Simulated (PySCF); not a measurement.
# B2PLYP/STO-3G run of [CF3]− (SMILES F[C-](F)F)

What is the vertical ionisation energy of [CF3]− at B2PLYP/STO-3G? 

The calculation is run with PySCF 2.14.0.

8 further runs of the same task are left out: 8 set aside as unsound or not needed.

## (1) The system as given

The species is [CF3]− (4 atoms), meant as a singlet with charge -1. SMILES: `F[C-](F)F`. The shape is that of a PBE0-D4/def2-TZVPD optimisation.

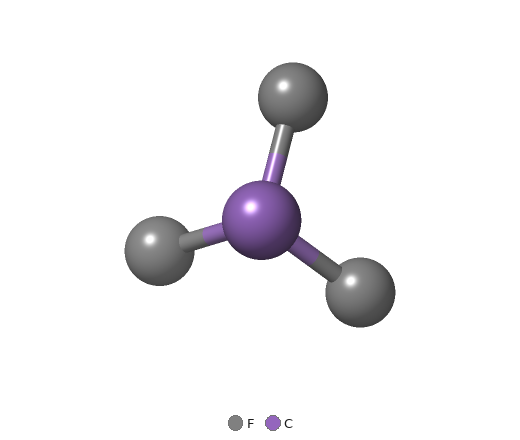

Viewed from a chosen angle; fluorine grey, carbon purple.

## (2) The energy at B2PLYP/STO-3G

The input, run.py:

```python
# F[C-](F)F
from pyscf import gto, dft, mp

molecule = gto.M(
    atom='F -1.222100 0.038800 0.331900; C -0.066700 -0.100500 -0.481500; F 0.670200 -1.034400 0.293700; F 0.618700 1.096100 -0.144200',
    verbose=3,
    basis='sto-3g',
    charge=-1,
    max_memory=1860,
)

ks = dft.RKS(molecule, xc='0.53*HF + 0.47*B88, 0.73*LYP')
ks.conv_tol = 1e-10
ks.grids.level = 5
ks.kernel()
if not ks.converged:
    ks = ks.newton().run(ks.mo_coeff, ks.mo_occ)

pt = mp.MP2(ks, frozen=4).run()
energy = ks.e_tot + 0.27 * pt.e_corr
print('PT2 part  %.8f' % (0.27 * pt.e_corr))
print('E(%s) = %.9f' % ('B2PLYP', energy))
```

Launch:

```console
OMP_NUM_THREADS=1 python run.py
```

Output:

```text
converged SCF energy = -332.184725439671
E(RMP2) = -332.291171029644  E_corr = -0.106445589972727
E(SCS-RMP2) = -332.299110938216  E_corr = -0.114385498545033
PT2 part  -0.02874031
E(B2PLYP) = -332.213465749
```

Run time: 2.6 s. Hardware: 1 thread of Arm Neoverse V2, shared host; peak memory 0.2 GiB.

## (3) Doublet neutral CF3, same level

The input, run.py:

```python
from pyscf import gto, dft, mp

system = gto.M(
    atom='F -1.222100 0.038800 0.331900; C -0.066700 -0.100500 -0.481500; F 0.670200 -1.034400 0.293700; F 0.618700 1.096100 -0.144200',
    basis='sto-3g',
    spin=1,
    verbose=4,
    max_memory=1860,
)

ks = dft.UKS(system)
ks.xc = '0.53*HF + 0.47*B88, 0.73*LYP'
ks.conv_tol = 1e-10
ks.grids.level = 5
ks.kernel()
if not ks.converged:
    ks = ks.newton().run(ks.mo_coeff, ks.mo_occ)

pt = mp.MP2(ks, frozen=4).run()
energy = ks.e_tot + 0.27 * pt.e_corr
print('PT2 part  %.8f' % (0.27 * pt.e_corr))
print('E(%s) = %.9f' % ('B2PLYP', energy))
```

Launch:

```console
OMP_NUM_THREADS=1 python run.py
```

Output:

```text
PySCF version 2.14.0

[INPUT] num. atoms = 4
[INPUT] num. electrons = 33
[INPUT] charge = 0
[INPUT] spin (= nelec alpha-beta = 2S) = 1
[INPUT] symmetry False subgroup None
[INPUT] Mole.unit = angstrom
[INPUT] Symbol           X                Y                Z      unit          X                Y                Z       unit  Magmom
[INPUT]  1 F     -1.222100000000   0.038800000000   0.331900000000 AA   -2.309434296831   0.073321373633   0.627200100743 Bohr   0.0
[INPUT]  2 C     -0.066700000000  -0.100500000000  -0.481500000000 AA   -0.126044732508  -0.189917475519  -0.909903128978 Bohr   0.0
[INPUT]  3 F      0.670200000000  -1.034400000000   0.293700000000 AA    1.266494448684  -1.954732703250   0.555012562785 Bohr   0.0
[INPUT]  4 F      0.618700000000   1.096100000000  -0.144200000000 AA    1.169173553268   2.071328805136  -0.272498507162 Bohr   0.0

nuclear repulsion = 119.483227654824
number of shells = 12
number of NR pGTOs = 60
number of NR cGTOs = 20
basis = sto-3g
ecp = {}

******** <class 'pyscf.dft.uks.UKS'> ********
method = UKS
initial guess = minao
damping factor = 0
level_shift factor = 0
DIIS = <class 'pyscf.scf.diis.CDIIS'>
diis_start_cycle = 1
diis_space = 8
diis_damp = 0
SCF conv_tol = 1e-10
SCF conv_tol_grad = None
SCF max_cycles = 50
direct_scf = True
direct_scf_tol = 1e-13
number electrons alpha = 17  beta = 16
XC library pyscf.dft.libxc version 7.0.0
    S. Lehtola, C. Steigemann, M. J.T. Oliveira, and M. A.L. Marques.,  SoftwareX 7, 1–5 (2018)
XC functionals = 0.53*HF + 0.47*B88, 0.73*LYP
    A. D. Becke.,  Phys. Rev. A 38, 3098 (1988)
    C. Lee, W. Yang, and R. G. Parr.,  Phys. Rev. B 37, 785 (1988)
    B. Miehlich, A. Savin, H. Stoll, and H. Preuss.,  Chem. Phys. Lett. 157, 200 (1989)
radial grids:
    Treutler-Ahlrichs [JCP 102, 346 (1995); DOI:10.1063/1.469408] (M4) radial grids

becke partition: Becke, JCP 88, 2547 (1988); DOI:10.1063/1.454033
pruning grids: <function nwchem_prune>
grids dens level: 5
symmetrized grids: False
atomic radii adjust function: <function treutler_atomic_radii_adjust>
small_rho_cutoff = 0
Set gradient conv threshold to 1e-05
tot grids = 174616
init E= -332.369022946604
[... the frontier-level lines of each cycle are left out ...]


cycle= 1 E= -332.092450571552  delta_E= 0.277  |g|= 0.532  |ddm|= 1.83
cycle= 2 E= -332.129222938856  delta_E= -0.0368  |g|= 0.541  |ddm|= 1.29
cycle= 3 E= -332.310105336374  delta_E= -0.181  |g|= 0.0191  |ddm|= 0.596
cycle= 4 E= -332.310866073075  delta_E= -0.000761  |g|= 0.0052  |ddm|= 0.0676
cycle= 5 E= -332.310914988584  delta_E= -4.89e-05  |g|= 0.00132  |ddm|= 0.0165
cycle= 6 E= -332.310918976065  delta_E= -3.99e-06  |g|= 0.000311  |ddm|= 0.00477
cycle= 7 E= -332.310919237809  delta_E= -2.62e-07  |g|= 0.000139  |ddm|= 0.00124
cycle= 8 E= -332.310919276361  delta_E= -3.86e-08  |g|= 4.12e-05  |ddm|= 0.000495
cycle= 9 E= -332.310919279827  delta_E= -3.47e-09  |g|= 7.84e-06  |ddm|= 0.000172
cycle= 10 E= -332.310919279933  delta_E= -1.06e-10  |g|= 1.81e-06  |ddm|= 2.47e-05
cycle= 11 E= -332.31091927994  delta_E= -7.62e-12  |g|= 4.38e-07  |ddm|= 6.87e-06
Extra cycle  E= -332.310919279941  delta_E= -1.14e-13  |g|= 2.11e-07  |ddm|= 1.15e-06
converged SCF energy = -332.310919279941  <S^2> = 0.7572714  2S+1 = 2.0072582

******** <class 'pyscf.mp.ump2.UMP2'> ********
nocc = (np.int64(13), np.int64(12)), nmo = (16, 16)
frozen orbitals 4
E(UMP2) = -332.46846031733  E_corr = -0.157541037389303
E(SCS-UMP2) = -332.470212283026  E_corr = -0.159293003085699
E_corr(same-spin) = -0.0343341251324594
E_corr(oppo-spin) = -0.123206912256844
PT2 part  -0.04253608
E(B2PLYP) = -332.353455360
```

It took 5.1 s on 1 thread of Arm Neoverse V2, shared host; peak memory 0.21 GiB.

## (4) Outcome

Level: B2PLYP/STO-3G, 4 core orbitals frozen.

```
                                                                     quantity          value
                                                 singlet [CF3]−: total energy  -332.21347 Eh
                            singlet [CF3]−: HOMO energy (SCF part's orbitals)        5.91 eV
                            singlet [CF3]−: LUMO energy (SCF part's orbitals)       21.74 eV
        singlet [CF3]−: HOMO–LUMO gap (to an unbound level, set by the basis)       15.83 eV
                                            doublet neutral CF3: total energy  -332.35346 Eh
                                doublet neutral CF3: dipole moment (SCF part)         0.54 D
doublet neutral CF3: HOMO energy (SCF part's orbitals) (highest over α and β)       -7.11 eV
 doublet neutral CF3: LUMO energy (SCF part's orbitals) (lowest over α and β)        1.04 eV
                                                    doublet neutral CF3: ⟨S²⟩          0.757
                          vertical detachment energy (to the doublet neutral)      -3.809 eV
```

The species is unbound against losing an electron at this level, by 3.81 eV (−368 kJ/mol); missing correlation or diffuse functions can give that sign where the real anion is bound. In a minimal basis such a difference can be off by several eV, whatever the method. Mulliken charges (singlet [CF3]−) run from -0.30 on F3 to -0.11 on C2; they depend strongly on the basis. The HOMO (singlet [CF3]−) lies at positive energy, 5.91 eV; only total energies tell whether the electron is bound. Mulliken charges (doublet neutral CF3) run from -0.09 on F1 to +0.28 on C2.
